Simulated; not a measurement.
**RuC (triplet): one geometry, many settings**

Aim: run RuC (triplet) at one geometry under a spread of methods and options, and see what each costs and gives.

The runs use an electronic-structure code, Gaussian basis; the settings change from run to run.

17 further runs of the same task are left out: 5 for a known fault of the program, 2 that didn't finish, 10 set aside as unsound or not needed.

## (1) The geometry

The geometry is a PBE0/def2-TZVP stationary point (not a proven minimum). No spin-orbit coupling is included. Elements past krypton take def2 core potentials.

2 atoms, charge 0, spin multiplicity 3.

Atoms are counted from 1 here; the program's logs count them from 0.

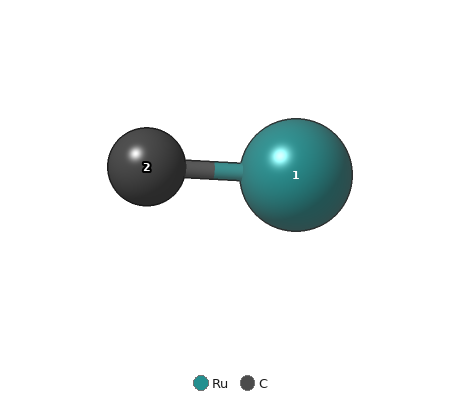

The geometry (ruthenium teal, carbon dark grey); atoms are numbered from 1 in the order of the file.

## (2) CCSD(T) on UHF/def2-SVP

in.yaml

```yaml
crystal:
  periodic: [false, false, false]
  atoms:
    - {symbol: Ru, position_ang: [0.000000, 0.000000, 0.000000]}
    - {symbol: C, position_ang: [0.000000, 0.000000, 1.605400]}
basis:
  gaussian: {orbitals: def2-SVP}
magnetization: {spin_polarized: true, initial_magnetization: 2}
correlation: {method: ccsd_t, electrons: outside_noble_gas}
accuracy: high
scf: {lower_state_search: off}
```

Run with:

```console
> dft run in.yaml --threads 1 --pin off --events-out ev --progress --plain --max-ram 2393MiB
```

Log:

```text
Functional definition: HF
  name "HF"
  cite "Fock, Z. Phys. 61, 126 (1930) doi:10.1007/BF01340294"
  parent pbe
  exchange = exact_x
  correlation = 0
these checks for a lower state are left out or cut short: stability, starts, cluster_reference, orbital_swaps, neighbouring_geometries, increment
897 factors; integrals over basis functions are off by at most 2.7e-9 eV
mean field evaluation 1: about -3583.0415 eV, gradient 2.2e1 eV
mean field evaluation 2: about -3583.1487 eV, gradient 2.2e1 eV
mean field evaluation 4: about -3585.4799 eV, gradient 4.1e0 eV
mean field evaluation 8: about -3585.7233 eV, gradient 1.2e0 eV
mean field evaluation 16: about -3586.2997 eV, gradient 1.0e-4 eV
mean field -3586.29966644 eV, -131.7940818605 hartree, gradient 5.3e-8 eV, S^2 2.883677; 0 other end points of the search recorded, 0 dependent functions left out
5 core orbitals not correlated: weight in the atoms' cores, before any rotation towards them, 0.991 or more for the frozen orbitals, at most 0.006 for the correlated occupied ones
reference -3586.29966644 eV, -131.7940818605 hartree; 7, 5 occupied and 33, 35 virtual orbitals, 897 factors
second order -8.33094303 eV of doubles, -0.00000000 eV of singles
cycle   1  -7.76350502 eV  change    5.7e-1 eV  update   1.8e-1
cycle   2  -8.47743629 eV  change   -7.1e-1 eV  update   8.0e-2
cycle   3  -8.97531190 eV  change   -5.0e-1 eV  update   6.9e-2
cycle   4  -9.15109411 eV  change   -1.8e-1 eV  update   2.9e-2
cycle   5  -9.16433181 eV  change   -1.3e-2 eV  update   1.0e-2
cycle   6  -9.17190889 eV  change   -7.6e-3 eV  update   4.5e-3
cycle   7  -9.17672785 eV  change   -4.8e-3 eV  update   2.5e-3
cycle   8  -9.17805736 eV  change   -1.3e-3 eV  update   1.3e-3
cycle   9  -9.17877443 eV  change   -7.2e-4 eV  update   5.2e-4
cycle  10  -9.17903113 eV  change   -2.6e-4 eV  update   2.2e-4
cycle  11  -9.17913185 eV  change   -1.0e-4 eV  update   8.7e-5
cycle  12  -9.17918535 eV  change   -5.3e-5 eV  update   3.9e-5
cycle  13  -9.17917761 eV  change    7.7e-6 eV  update   1.6e-5
cycle  14  -9.17916651 eV  change    1.1e-5 eV  update   6.8e-6
cycle  15  -9.17915544 eV  change    1.1e-5 eV  update   3.9e-6
cycle  16  -9.17913993 eV  change    1.6e-5 eV  update   2.2e-6
cycle  17  -9.17913578 eV  change    4.1e-6 eV  update   9.9e-7
cycle  18  -9.17913361 eV  change    2.2e-6 eV  update   3.8e-7
cycle  19  -9.17913274 eV  change    8.7e-7 eV  update   2.1e-7
cycle  20  -9.17913268 eV  change    5.5e-8 eV  update   1.0e-7
cycle  21  -9.17913257 eV  change    1.1e-7 eV  update   6.5e-8
cycle  22  -9.17913197 eV  change    6.0e-7 eV  update   2.4e-7
cycle  23  -9.17913161 eV  change    3.7e-7 eV  update   1.0e-7
cycle  24  -9.17913144 eV  change    1.7e-7 eV  update   4.9e-8
cycle  25  -9.17913140 eV  change    3.3e-8 eV  update   1.9e-8
cycle  26  -9.17913139 eV  change    1.1e-8 eV  update   7.3e-9
cycle  27  -9.17913139 eV  change   7.3e-11 eV  update   4.0e-9
cycle  28  -9.17913139 eV  change    2.6e-9 eV  update   2.1e-9
cycle  29  -9.17913139 eV  change   -1.5e-9 eV  update  8.1e-10
cycle  30  -9.17913139 eV  change  -5.2e-11 eV  update  3.6e-10
perturbative correction -0.47394633 eV, -0.0174172063 hartree
Total energy: -3595.95274416 eV, -132.1488259236 hartree
Checks for a lower state left out: stability, starts, cluster_reference, orbital_swaps, neighbouring_geometries, increment
```

Wall time 2.6 s (1 thread of Arm Neoverse V1, shared host).

From the report: ⟨S²⟩ of the determinant 2.884 (pure triplet: 2.00); correlation -9.6531 eV; T1 0.099; largest double amplitude 0.09. The determinant is far from a pure spin state, so its energy mixes those of several spin states (harmless only where they are near-degenerate, as at dissociation).

## (3) CCSD on ROHF/def2-SVP

in.yaml

```yaml
crystal:
  periodic: [false, false, false]
  atoms:
    - {symbol: Ru, position_ang: [0.000000, 0.000000, 0.000000]}
    - {symbol: C, position_ang: [0.000000, 0.000000, 1.605400]}
basis:
  gaussian: {orbitals: def2-SVP}
magnetization: {spin_polarized: false, initial_magnetization: 2}
correlation: {method: ccsd, electrons: all}
scf: {lower_state_search: off}
```

The command is unchanged.

Log:

```text
Functional definition: HF
  name "HF"
  cite "Fock, Z. Phys. 61, 126 (1930) doi:10.1007/BF01340294"
  parent pbe
  exchange = exact_x
  correlation = 0
these checks for a lower state are left out or cut short: stability, starts, cluster_reference, orbital_swaps, neighbouring_geometries, increment
480 factors; integrals over basis functions are off by at most 9.9e-4 eV
mean field evaluation 1: about -3583.1065 eV, gradient 2.9e1 eV
mean field evaluation 2: about -3583.2087 eV, gradient 2.9e1 eV
mean field evaluation 4: about -3585.3844 eV, gradient 5.0e0 eV
mean field evaluation 8: about -3585.5178 eV, gradient 7.8e-1 eV
mean field evaluation 16: about -3585.5321 eV, gradient 1.9e-6 eV
mean field -3585.53205244 eV, -131.7658725662 hartree, gradient 1.9e-6 eV, S^2 2.000000; 0 other end points of the search recorded, 0 dependent functions left out
reference -3585.53205244 eV, -131.7658725662 hartree; 12, 10 occupied and 33, 35 virtual orbitals, 480 factors
second order -15.46045805 eV of doubles, -0.07915642 eV of singles
cycle   1  -12.41579562 eV  change     3.1e0 eV  update   2.3e-1
cycle   2  -13.64723262 eV  change    -1.2e0 eV  update   1.2e-1
cycle   3  -13.77674847 eV  change   -1.3e-1 eV  update   3.1e-2
cycle   4  -13.80461825 eV  change   -2.8e-2 eV  update   1.7e-2
cycle   5  -13.81692789 eV  change   -1.2e-2 eV  update   6.6e-3
cycle   6  -13.81912010 eV  change   -2.2e-3 eV  update   2.8e-3
cycle   7  -13.81594753 eV  change    3.2e-3 eV  update   1.3e-3
cycle   8  -13.81763398 eV  change   -1.7e-3 eV  update   4.9e-4
cycle   9  -13.81795389 eV  change   -3.2e-4 eV  update   1.9e-4
cycle  10  -13.81768461 eV  change    2.7e-4 eV  update   7.3e-5
cycle  11  -13.81768175 eV  change    2.9e-6 eV  update   3.1e-5
cycle  12  -13.81770823 eV  change   -2.6e-5 eV  update   1.7e-5
Total energy: -3599.34976067 eV, -132.2736639777 hartree
Checks for a lower state left out: stability, starts, cluster_reference, orbital_swaps, neighbouring_geometries, increment
```

It took 1.3 s on 1 thread of Arm Neoverse V1, shared host.

From the report: correlation -13.8177 eV; T1 0.026; largest double amplitude 0.07.

## (4) BCCD(T) on ROHF/def2-SVP

Changes to in.yaml since step 3:

```diff
@@ -8,3 +8,3 @@
 magnetization: {spin_polarized: false, initial_magnetization: 2}
-correlation: {method: ccsd, electrons: all}
-scf: {lower_state_search: off}
+correlation: {method: bccd_t, electrons: valence}
+output: {forces: true}
```

The command is unchanged.

Log:

```text
Functional definition: HF
  name "HF"
  cite "Fock, Z. Phys. 61, 126 (1930) doi:10.1007/BF01340294"
  parent pbe
  exchange = exact_x
  correlation = 0
480 factors; integrals over basis functions are off by at most 9.9e-4 eV
mean field evaluation 1: about -3583.1065 eV, gradient 2.9e1 eV
mean field evaluation 2: about -3583.2087 eV, gradient 2.9e1 eV
mean field evaluation 4: about -3585.3844 eV, gradient 5.0e0 eV
mean field evaluation 8: about -3585.5178 eV, gradient 7.8e-1 eV
mean field evaluation 16: about -3585.5321 eV, gradient 1.9e-6 eV
mean field evaluation 32: about -3551.8723 eV, gradient 1.0e2 eV
mean field evaluation 64: about -3585.5321 eV, gradient 3.0e-6 eV
mean field evaluation 96: about -3584.2829 eV, gradient 9.8e-3 eV
mean field evaluation 128: about -3582.8748 eV, gradient 1.5e0 eV
mean field evaluation 160: about -3583.9737 eV, gradient 5.6e-2 eV
mean field evaluation 192: about -3580.9443 eV, gradient 1.6e1 eV
mean field evaluation 224: about -3583.9737 eV, gradient 1.2e-3 eV
mean field evaluation 256: about -3582.7609 eV, gradient 2.9e-1 eV
mean field evaluation 288: about -3576.6218 eV, gradient 4.3e1 eV
mean field evaluation 320: about -3582.4128 eV, gradient 2.4e-1 eV
mean field evaluation 352: about -3584.2829 eV, gradient 4.2e-3 eV
mean field evaluation 384: about -3580.6073 eV, gradient 2.2e0 eV
mean field evaluation 416: about -3580.5721 eV, gradient 3.0e-2 eV
mean field evaluation 448: about -3581.1828 eV, gradient 3.9e-2 eV
mean field evaluation 480: about -3582.5564 eV, gradient 4.6e0 eV
mean field evaluation 512: about -3581.9066 eV, gradient 3.1e-2 eV
mean field evaluation 544: about -3581.8674 eV, gradient 7.4e-4 eV
mean field evaluation 576: about -3581.6568 eV, gradient 3.1e1 eV
mean field evaluation 608: about -3583.9737 eV, gradient 4.3e-3 eV
mean field evaluation 640: about -3582.7457 eV, gradient 3.3e-2 eV
mean field evaluation 672: about -3582.7044 eV, gradient 2.0e0 eV
mean field evaluation 704: about -3582.7438 eV, gradient 2.8e-2 eV
mean field evaluation 736: about -3584.2829 eV, gradient 1.0e-3 eV
mean field evaluation 768: about -3584.2829 eV, gradient 1.1e-2 eV
mean field evaluation 800: about -3582.4416 eV, gradient 4.7e-1 eV
mean field evaluation 832: about -3581.0102 eV, gradient 1.9e1 eV
mean field evaluation 864: about -3581.9067 eV, gradient 2.7e-2 eV
mean field evaluation 896: about -3581.9068 eV, gradient 4.1e-3 eV
mean field evaluation 928: about -3581.1828 eV, gradient 1.0e-2 eV
mean field evaluation 960: about -3581.1109 eV, gradient 1.3e-1 eV
mean field evaluation 992: about -3581.6949 eV, gradient 2.0e0 eV
mean field evaluation 1024: about -3581.7218 eV, gradient 2.5e-3 eV
mean field evaluation 1056: about -3581.4456 eV, gradient 3.0e-3 eV
mean field evaluation 1088: about -3585.5320 eV, gradient 2.6e-2 eV
mean field evaluation 1120: about -3582.4130 eV, gradient 2.8e-1 eV
mean field evaluation 1152: about -3582.7438 eV, gradient 4.6e-3 eV
mean field evaluation 1184: about -3582.7457 eV, gradient 5.3e-2 eV
mean field evaluation 1216: about -3581.7256 eV, gradient 1.2e0 eV
mean field evaluation 1248: about -3584.2829 eV, gradient 2.8e-3 eV
mean field evaluation 1280: about -3582.6003 eV, gradient 7.2e-1 eV
mean field evaluation 1312: about -3582.7438 eV, gradient 1.8e-4 eV
mean field -3585.53205244 eV, -131.7658725662 hartree, gradient 1.9e-6 eV, S^2 2.000000; 17 other end points of the search recorded, 0 dependent functions left out
mean field evaluation 1344: about -3585.7207 eV, gradient 1.2e0 eV
mean field evaluation 1376: about -3579.4997 eV, gradient 8.0e0 eV
mean field evaluation 1408: about -3584.8625 eV, gradient 1.1e-1 eV
mean field evaluation 1440: about -3579.6006 eV, gradient 1.9e0 eV
mean field evaluation 1472: about -3584.8605 eV, gradient 1.7e-1 eV
mean field evaluation 1504: about -3585.4689 eV, gradient 6.7e-1 eV
mean field evaluation 1536: about -3585.5373 eV, gradient 4.9e-1 eV
mean field evaluation 1568: about -3585.4982 eV, gradient 2.6e-1 eV
mean field evaluation 1600: about -3586.0636 eV, gradient 1.6e0 eV
mean field evaluation 1632: about -3585.8149 eV, gradient 8.8e0 eV
mean field evaluation 1664: about -3583.8669 eV, gradient 1.3e0 eV
determinant -3585.53205244 eV, -131.7658725662 hartree, with singles and doubles -3599.29976380 eV, -132.2718266267 hartree
determinant -3584.28292281 eV, -131.7199678989 hartree, with singles and doubles -3597.52448218 eV, -132.2065862305 hartree
determinant -3584.28278251 eV, -131.7199627430 hartree, with singles and doubles -3597.53330026 eV, -132.2069102888 hartree
determinant -3583.97370945 eV, -131.7086045177 hartree, with singles and doubles -3597.97083936 eV, -132.2229895544 hartree
determinant -3582.74572962 eV, -131.6634770913 hartree, with singles and doubles -3595.68729799 eV, -132.1390709568 hartree
determinant -3582.74380385 eV, -131.6634063204 hartree, with singles and doubles -3595.68878879 eV, -132.1391257428 hartree
determinant -3582.45770268 eV, -131.6528922964 hartree, with singles and doubles -3595.85238498 eV, -132.1451377918 hartree
determinant -3582.41466770 eV, -131.6513107900 hartree, with singles and doubles -3595.72239195 eV, -132.1403606359 hartree
determinant -3582.35625998 eV, -131.6491643459 hartree, with singles and doubles -3596.10121493 eV, -132.1542821236 hartree
determinant -3582.08116515 eV, -131.6390547975 hartree, with singles and doubles -3594.80558063 eV, -132.1066684415 hartree
unrestricted determinant -3586.29962655 eV, -131.7940803946 hartree, S^2 2.8837
1 core orbitals not correlated: weight in the atoms' cores, before any rotation towards them, 1.000 or more for the frozen orbitals, at most 0.000 for the correlated occupied ones
reference -3585.53205244 eV, -131.7658725662 hartree; 11, 9 occupied and 33, 35 virtual orbitals, 480 factors
second order -15.40499221 eV of doubles, -0.07915409 eV of singles
cycle   1  -13.64686160 eV  change    1.2e-1 eV  update   2.7e-2
cycle   2  -13.68746257 eV  change   -4.1e-2 eV  update   2.2e-2
cycle   3  -13.71047142 eV  change   -2.3e-2 eV  update   6.2e-3
cycle   4  -13.69707229 eV  change    1.3e-2 eV  update   4.2e-3
cycle   5  -13.70151103 eV  change   -4.4e-3 eV  update   2.2e-3
cycle   6  -13.70037444 eV  change    1.1e-3 eV  update   7.1e-4
cycle   7  -13.70082626 eV  change   -4.5e-4 eV  update   3.9e-4
cycle   8  -13.70059688 eV  change    2.3e-4 eV  update   2.0e-4
cycle   9  -13.70048126 eV  change    1.2e-4 eV  update   9.5e-5
cycle  10  -13.70050713 eV  change   -2.6e-5 eV  update   3.8e-5
cycle  11  -13.70050217 eV  change    5.0e-6 eV  update   1.7e-5
cycle  12  -13.70050518 eV  change   -3.0e-6 eV  update   7.9e-6
cycle  13  -13.70050098 eV  change    4.2e-6 eV  update   3.9e-6
cycle  14  -13.70050828 eV  change   -7.3e-6 eV  update   2.0e-6
cycle  15  -13.70050453 eV  change    3.7e-6 eV  update   1.0e-6
cycle  16  -13.70050745 eV  change   -2.9e-6 eV  update   5.5e-7
perturbative correction -0.85348295 eV, -0.0313649198 hartree
WARN: the results are in doubt because among natural orbitals full CI differs from the method by -0.100 eV
the calculation of the forces begins
Total energy: -3600.08604283 eV, -132.3007218482 hartree
Atom 0 at     0.000000     0.000000     0.000000 Å, force     0.000000    -0.000000    -1.379964 eV/Å
Atom 1 at     0.000000     0.000000     1.605400 Å, force    -0.000000     0.000000     1.379964 eV/Å
Dipole moment:    -0.000000     0.000000    -0.358686 e Å
In doubt: among natural orbitals full CI differs from the method by -0.100 eV
```

Wall time 28 s (1 thread of Arm Neoverse V1, shared host); peak memory 0.27 GiB.

From the report: correlation -14.5540 eV; largest double amplitude 0.07. Mind the lines of doubt at the end of the log.

## (5) The runs in one table

 † marks a result that the program doubts.

```csv
level,correlated,functions,energy (eV),time
CCSD(T) on UHF/def2-SVP,outside noble gas,45,-3595.9527,2.6 s
CCSD on ROHF/def2-SVP,all,45,-3599.3498,1.3 s
BCCD(T) on ROHF/def2-SVP †,valence,45,-3600.0860,28 s
```

## (6) Summary of results

| quantity | value |
| --- | --- |
| runs | 3 |
| quickest | CCSD on ROHF/def2-SVP, 1.3 s |
| slowest | BCCD(T) on ROHF/def2-SVP †, 28 s |

In words: Total energies in different bases, with other cores or another treatment of relativity can't be set against each other. BCCD(T) on ROHF/def2-SVP † took 21 times as long as CCSD on ROHF/def2-SVP; the jobs differ in more than the method.
